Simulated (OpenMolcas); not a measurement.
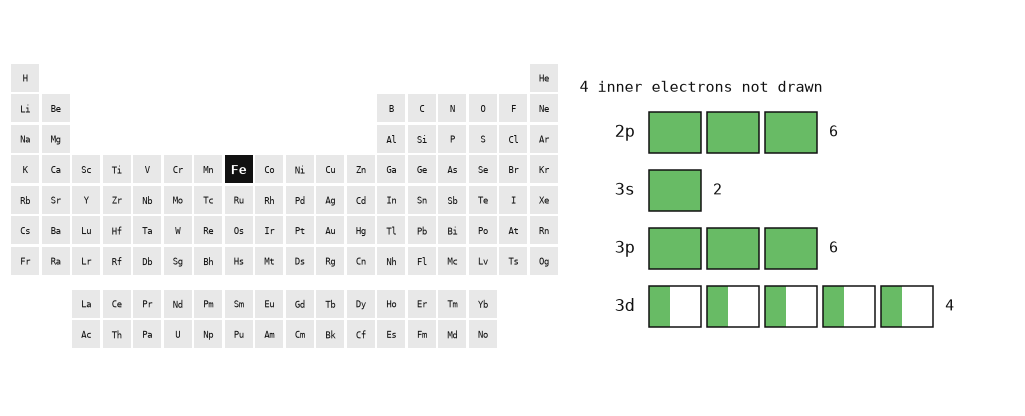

Left, the place of iron in the periodic table; right, the outer shells of the leading configuration of the lowest level: a box for each of the 2l + 1 orbitals, shaded by the share of the shell that is filled, with the electron count at the right.

Run report: Fe⁴⁺, multiconfigurational calculation (part 1 of 2)

- system: Fe⁴⁺, among 6 point charges of −1.5 e at 1.78 Å, tetragonal octahedron (D4h), axial distortion 0.96, whose field is part of the energies.
- method: state-averaged CASSCF, active space 4 electrons in the shell 3d, basis ANO-RCC-VDZP, DKH2 scalar Hamiltonian, spin-orbit coupling by RASSI with atomic mean-field integrals (OpenMolcas)

### Input file
```
&GATEWAY
Coord
1

Fe 0.0 0.0 0.0
Basis=ANO-RCC-VDZP
Group=XYZ
NoMove
AngMom=0.0 0.0 0.0
AMFI
XField
3 Angstrom 0
1.780000 0.000000 0.000000 -1.500000
0.000000 1.780000 0.000000 -1.500000
0.000000 0.000000 1.708800 -1.500000
&SEWARD
&RASSCF
FileOrb=start.orb
Symmetry=1
Spin=5
nActEl=4 0 0
Inactive=3 6
Ras2=5 0
CIRoot=5 5 1
SDav=5
CIMx=300
Iter=120 100
PrWF=0.3
OrbListing=Nothing
MaxOrb=0
>>> COPY $Project.JobIph JOB001
&RASSCF
FileOrb=start.orb
Symmetry=1
Spin=3
nActEl=4 0 0
Inactive=3 6
Ras2=5 0
CIRoot=45 45 1
SDav=45
CIMx=300
Iter=120 100
PrWF=0.3
OrbListing=Nothing
MaxOrb=0
>>> COPY $Project.JobIph JOB002
&RASSCF
FileOrb=start.orb
Symmetry=1
Spin=1
nActEl=4 0 0
Inactive=3 6
Ras2=5 0
CIRoot=50 50 1
SDav=50
CIMx=300
Iter=120 100
PrWF=0.3
OrbListing=Nothing
MaxOrb=0
>>> COPY $Project.JobIph JOB003
&RASSI
NrOfJobIphs=3 5 45 50
1 2 3 4 5
1 2 3 4 5 6 7 8 9 10 11 12 13 14 15 16 17 18 19 20 21 22 23 24 25 26 27
28 29 30 31 32 33 34 35 36 37 38 39 40 41 42 43 44 45
1 2 3 4 5 6 7 8 9 10 11 12 13 14 15 16 17 18 19 20 21 22 23 24 25 26 27
28 29 30 31 32 33 34 35 36 37 38 39 40 41 42 43 44 45 46 47 48 49 50
IphNames
JOB001
JOB002
JOB003
EJob
SpinOrbit
DIPRint=1.0
SOCoupling=1000.0
Subsets=2
Property=9
'ANGMOM' 1 'ANGMOM' 2 'ANGMOM' 3 'MLTPL  1' 1 'MLTPL  1' 2 'MLTPL  1' 3
'AMFI' 1 'AMFI' 2 'AMFI' 3
SOProperty=3
'ANGMOM' 1 'ANGMOM' 2 'ANGMOM' 3
```

The file start.orb holds starting orbitals from an earlier step. A driver script formed the levels outside the program, from RASSI's spin-orbit matrix and the active-space energies, averaged over the components of each term or state.

Launched with:
```bash
OMP_NUM_THREADS=1 MOLCAS_MEM=1689 MOLCAS_PROJECT=a pymolcas a.inp > a.log  # once for each step of the input, in one work folder
```

### Log (extracts)
```
--- SEWARD ---
Basis set label: FE.ANO-RCC...5S4P2D1F.

      Electronic valence basis set:
      ------------------
      Associated Effective Charge  26.000000 au
      Associated Actual Charge     26.000000 au
      Nuclear Model: Point charge

      Shell  nPrim  nBasis  Cartesian Spherical Contaminant
         s      21       5        X
         p      15       4        X
         d      10       2                 X
         f       6       1                 X
                  Relativistic Douglas-Kroll-Hess integrals:
                    - DKH order of Hamiltonian: 2
                    - DKH order of Properties : 0
                  Atomic mean-field integrals
--- RASSCF ---
Wave function specifications:
      -----------------------------

      Number of closed shell electrons          18
      Number of electrons in active shells       4
      Max number of holes in RAS1 space          0
      Max nr of electrons in RAS3 space          0
      Number of inactive orbitals                9
      Number of active orbitals                  5
      Number of secondary orbitals              20
      Spin quantum number                      2.0
      State symmetry                             1
Orbital specifications:
      -----------------------

      Symmetry species                           1   2
                                                ag  au
      Frozen orbitals                            0   0
      Inactive orbitals                          3   6
      Active orbitals                            5   0
      RAS1 orbitals                              0   0
      RAS2 orbitals                              5   0
      RAS3 orbitals                              0   0
      Secondary orbitals                         7  13
      Deleted orbitals                           0   0
      Number of basis functions                 15  19
      Number of CSFs                             5
      Number of root(s) required                 5
      Iter CI   SX   CI       RASSCF       Energy    max ROT     max BLB   max BLB  Level Ln srch  Step   QN
          iter iter root      energy       change     param      element    value   shift minimum  type update
 Nr of preliminary CI iterations:   1
      Total energies have been shifted. Add                -1000.00 au
        1   1    6    0  -277.77295070    0.00E+00  -2.42E-01*   6  12 2 -6.55E-01*  0.00   0.00    SX    NO
        2   1    6    0  -278.33324886   -5.60E-01*  2.70E-02    5  11 2  2.40E-01*  0.07   0.00    SX    NO
        3   1    6    0  -278.34984401   -1.66E-02* -2.19E-02    6  12 2 -3.40E-02*  0.00   0.00    SX    NO
        4   1    5    0  -278.35141226   -1.57E-03* -9.47E-03    5  11 2  2.28E-02*  0.02   0.00    SX    NO
        5   1    6    0  -278.35175637   -3.44E-04* -3.08E-03    6  12 2 -1.02E-02*  0.00   0.68    QN   YES
        6   1    5    0  -278.35185578   -9.94E-05*  4.32E-04    6  10 1 -1.42E-04*  0.01   1.01    QN   YES
        7   1    4    0  -278.35185577    6.12E-09  -3.49E-04    6  10 1  1.65E-04*  0.01   0.48    SX   YES
        8   1    4    0  -278.35185581   -4.17E-08*  1.16E-04    6  10 1 -8.25E-05   0.01   0.67    QN   YES
        9   1    2    0  -278.35185583   -1.38E-08*  1.57E-07    3  12 2  2.08E-07   0.01   1.00    QN   YES
       10   1    1    0  -278.35185583   -9.09E-13   1.62E-09    6   9 1 -4.61E-08   0.01   1.00    QN   YES
      Convergence after 10 iterations
       11   1    1    0  -278.35185583    9.09E-13   1.62E-09    6   9 1 -4.52E-08   0.01   1.00    QN   YES
      Natural orbitals and occupation numbers for root  1
      sym 1:   1.000000   1.000000   0.000000   1.000000   1.000000
      Natural orbitals and occupation numbers for root  2
      sym 1:   1.000000   1.000000   1.000000   0.000000   1.000000
      Natural orbitals and occupation numbers for root  3
      sym 1:   1.000000  -0.000000   1.000000   1.000000   1.000000
::    RASSCF root number  1 Total energy:  -1278.36317450
::    RASSCF root number  2 Total energy:  -1278.35697125
::    RASSCF root number  3 Total energy:  -1278.34751177
::    RASSCF root number  4 Total energy:  -1278.34751177
::    RASSCF root number  5 Total energy:  -1278.34410984
--- RASSCF ---
Wave function specifications:
      -----------------------------

      Number of closed shell electrons          18
      Number of electrons in active shells       4
      Max number of holes in RAS1 space          0
      Max nr of electrons in RAS3 space          0
      Number of inactive orbitals                9
      Number of active orbitals                  5
      Number of secondary orbitals              20
      Spin quantum number                      1.0
      State symmetry                             1
Orbital specifications:
      -----------------------

      Symmetry species                           1   2
                                                ag  au
      Frozen orbitals                            0   0
      Inactive orbitals                          3   6
      Active orbitals                            5   0
      RAS1 orbitals                              0   0
      RAS2 orbitals                              5   0
      RAS3 orbitals                              0   0
      Secondary orbitals                         7  13
      Deleted orbitals                           0   0
      Number of basis functions                 15  19
      Number of CSFs                            45
      Number of root(s) required                45
      Iter CI   SX   CI       RASSCF       Energy    max ROT     max BLB   max BLB  Level Ln srch  Step   QN
          iter iter root      energy       change     param      element    value   shift minimum  type update
 Nr of preliminary CI iterations:   1
      Total energies have been shifted. Add                -1000.00 au
        1   1    5    0  -278.16489682    0.00E+00   1.54E-02    4  11 1 -1.73E-02*  0.00   0.00    SX    NO
        2   1    6    0  -278.16573461   -8.38E-04*  5.10E-03    6  12 2 -1.45E-02*  0.00   0.00    SX    NO
        3   1    6    0  -278.16584562   -1.11E-04*  2.62E-03    6  12 2  5.72E-03*  0.00   0.00    SX    NO
        4   1    5    0  -278.16586991   -2.43E-05*  1.23E-03    6  12 2 -2.82E-03*  0.00   0.00    SX    NO
        5   1    5    0  -278.16587545   -5.53E-06* -3.97E-04    6  12 2  1.34E-03*  0.00   0.68    QN   YES
        6   1    4    0  -278.16587707   -1.63E-06* -4.92E-05    6  10 1  1.67E-05   0.00   1.00    QN   YES
        7   1    4    0  -278.16587707   -1.30E-10  -2.33E-05    6  10 1 -1.50E-05   0.00   0.53    QN   YES
      Convergence after  7 iterations
        8   1    4    0  -278.16587707   -5.54E-10  -2.33E-05    3   9 1  1.19E-08   0.00   0.53    QN   YES
      Natural orbitals and occupation numbers for root  1
      sym 1:   0.998692   1.602432   0.235269   0.998692   0.164914
      Natural orbitals and occupation numbers for root  2
      sym 1:   1.530213   0.989538   0.115085   1.001471   0.363693
      Natural orbitals and occupation numbers for root  3
      sym 1:   0.989538   1.530213   0.115085   1.001471   0.363693
::    RASSCF root number  1 Total energy:  -1278.24439979
::    RASSCF root number  2 Total energy:  -1278.24318783
::    RASSCF root number  3 Total energy:  -1278.24318783
::    RASSCF root number  4 Total energy:  -1278.23816554
::    RASSCF root number  5 Total energy:  -1278.23562545
::    RASSCF root number  6 Total energy:  -1278.23072500
::    RASSCF root number  7 Total energy:  -1278.23058913
::    RASSCF root number  8 Total energy:  -1278.23058913
::    RASSCF root number  9 Total energy:  -1278.22927456
::    RASSCF root number 10 Total energy:  -1278.22927456
::    RASSCF root number 11 Total energy:  -1278.22912949
::    RASSCF root number 12 Total energy:  -1278.21863210
::    RASSCF root number 13 Total energy:  -1278.21819673
::    RASSCF root number 14 Total energy:  -1278.21819673
::    RASSCF root number 15 Total energy:  -1278.21802114
::    RASSCF root number 16 Total energy:  -1278.21253382
::    RASSCF root number 17 Total energy:  -1278.21253382
::    RASSCF root number 18 Total energy:  -1278.21073663
::    RASSCF root number 19 Total energy:  -1278.20790010
::    RASSCF root number 20 Total energy:  -1278.20058111
::    RASSCF root number 21 Total energy:  -1278.20058111
::    RASSCF root number 22 Total energy:  -1278.20043819
::    RASSCF root number 23 Total energy:  -1278.20019255
::    RASSCF root number 24 Total energy:  -1278.19993859
::    RASSCF root number 25 Total energy:  -1278.19917871
::    RASSCF root number 26 Total energy:  -1278.19917871
::    RASSCF root number 27 Total energy:  -1278.19722065
::    RASSCF root number 28 Total energy:  -1278.18974240
::    RASSCF root number 29 Total energy:  -1278.18832902
::    RASSCF root number 30 Total energy:  -1278.18832902
--- RASSCF ---
Wave function specifications:
      -----------------------------

      Number of closed shell electrons          18
      Number of electrons in active shells       4
      Max number of holes in RAS1 space          0
      Max nr of electrons in RAS3 space          0
      Number of inactive orbitals                9
      Number of active orbitals                  5
      Number of secondary orbitals              20
      Spin quantum number                      0.0
      State symmetry                             1
Orbital specifications:
      -----------------------

      Symmetry species                           1   2
                                                ag  au
      Frozen orbitals                            0   0
      Inactive orbitals                          3   6
      Active orbitals                            5   0
      RAS1 orbitals                              0   0
      RAS2 orbitals                              5   0
      RAS3 orbitals                              0   0
      Secondary orbitals                         7  13
      Deleted orbitals                           0   0
      Number of basis functions                 15  19
      Number of CSFs                            50
      Number of root(s) required                50
      Iter CI   SX   CI       RASSCF       Energy    max ROT     max BLB   max BLB  Level Ln srch  Step   QN
          iter iter root      energy       change     param      element    value   shift minimum  type update
 Nr of preliminary CI iterations:   1
      Total energies have been shifted. Add                -1000.00 au
        1   1    5    0  -278.07338548    0.00E+00  -6.40E-03    6  13 1 -8.36E-03*  0.00   0.00    SX    NO
        2   1    6    0  -278.07360380   -2.18E-04* -1.94E-03    6  12 2 -7.48E-03*  0.00   0.00    SX    NO
        3   1    6    0  -278.07363212   -2.83E-05* -1.01E-03    6  12 2  2.88E-03*  0.00   0.00    SX    NO
        4   1    5    0  -278.07363822   -6.10E-06* -4.66E-04    6  12 2 -1.42E-03*  0.00   0.00    SX    NO
        5   1    5    0  -278.07363958   -1.36E-06* -1.50E-04    6  12 2  6.64E-04*  0.00   0.68    QN   YES
        6   1    3    0  -278.07363997   -3.90E-07* -1.12E-05    6  10 1  3.88E-06   0.00   1.00    QN   YES
        7   1    3    0  -278.07363997   -1.59E-11  -4.85E-06    6  10 1 -2.97E-06   0.00   0.57    QN   YES
      Convergence after  7 iterations
        8   1    3    0  -278.07363997   -2.14E-11  -4.85E-06    4  11 2 -1.12E-08   0.00   0.57    QN   YES
      Natural orbitals and occupation numbers for root  1
      sym 1:   0.996000   1.481126   0.464866   0.996000   0.062007
      Natural orbitals and occupation numbers for root  2
      sym 1:   0.999155   1.374405   0.528492   0.999155   0.098792
      Natural orbitals and occupation numbers for root  3
      sym 1:   1.686138   1.119694   0.129686   0.849754   0.214728
::    RASSCF root number  1 Total energy:  -1278.18520050
::    RASSCF root number  2 Total energy:  -1278.18469958
::    RASSCF root number  3 Total energy:  -1278.18202145
::    RASSCF root number  4 Total energy:  -1278.18202145
::    RASSCF root number  5 Total energy:  -1278.18194848
::    RASSCF root number  6 Total energy:  -1278.17553807
::    RASSCF root number  7 Total energy:  -1278.17342513
::    RASSCF root number  8 Total energy:  -1278.17174284
::    RASSCF root number  9 Total energy:  -1278.17174284
::    RASSCF root number 10 Total energy:  -1278.17147344
::    RASSCF root number 11 Total energy:  -1278.17010761
::    RASSCF root number 12 Total energy:  -1278.17010761
::    RASSCF root number 13 Total energy:  -1278.16940010
::    RASSCF root number 14 Total energy:  -1278.16229034
::    RASSCF root number 15 Total energy:  -1278.16229034
::    RASSCF root number 16 Total energy:  -1278.16115026
::    RASSCF root number 17 Total energy:  -1278.15762915
::    RASSCF root number 18 Total energy:  -1278.15499148
::    RASSCF root number 19 Total energy:  -1278.14612925
::    RASSCF root number 20 Total energy:  -1278.14612925
::    RASSCF root number 21 Total energy:  -1278.14456733
::    RASSCF root number 22 Total energy:  -1278.14390287
::    RASSCF root number 23 Total energy:  -1278.12417526
::    RASSCF root number 24 Total energy:  -1278.12113552
::    RASSCF root number 25 Total energy:  -1278.11916025
::    RASSCF root number 26 Total energy:  -1278.10791382
::    RASSCF root number 27 Total energy:  -1278.10551275
::    RASSCF root number 28 Total energy:  -1278.10551275
::    RASSCF root number 29 Total energy:  -1278.07971274
::    RASSCF root number 30 Total energy:  -1278.07971274
```

(Continued in part 2.) Outcome of the run: converged.

Time and hardware: the OpenMolcas run behind this needed 23 s (wall time) on one thread of Arm Neoverse V1. The host was shared with other jobs.
